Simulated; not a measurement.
# Zone-centre vibrations of PbF₂

Fluorocronite (PbF₂) in the cubic space group Fm3̄m, with a = 5.962 Å. The modes were computed with PBE+D3(BJ) by linear response (a plane-wave cutoff of 420 eV and 6 × 6 × 6 k-points), at the computed lattice constants. Each line is drawn with a width of 8 cm⁻¹, chosen for the plot; the lines are those of transverse modes, and the longitudinal ones of polar modes lie higher.

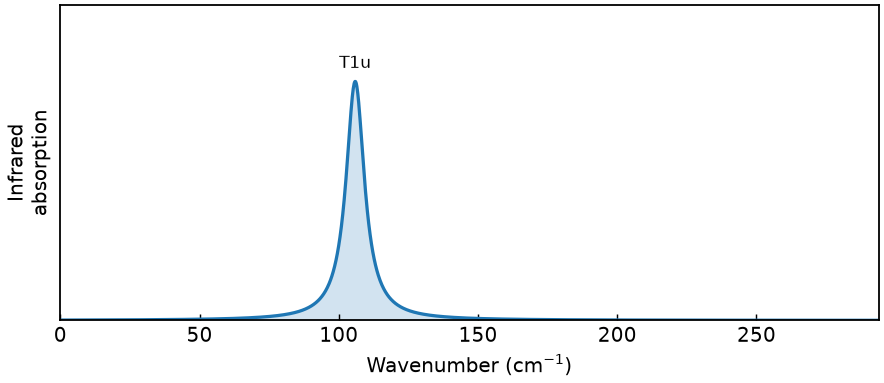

Of the 9 modes at the zone centre three are acoustic. The other 6 lie at two frequencies. Only the T1u mode at 105.9 cm⁻¹ shows in the infrared spectrum. The vibrations raise the dielectric constant from 3.31 (electrons alone) to 29.4. By the Lyddane–Sachs–Teller relation the longitudinal partner of the single infrared mode then lies at 316 cm⁻¹.

| frequency (cm⁻¹) | modes | symmetry | infrared (strongest = 100) |
| --- | --- | --- | --- |
| 105.9 | 3 | T1u | 100 |
| 244.5 | 3 | T2g | 0 |

The run (DFPT phonons, PBE+D3(BJ), PbF2, 3 atoms, k-mesh 6×6×6, cutoff 420 eV) took 6.5 s on 4 threads of Arm Neoverse V1, shared host.
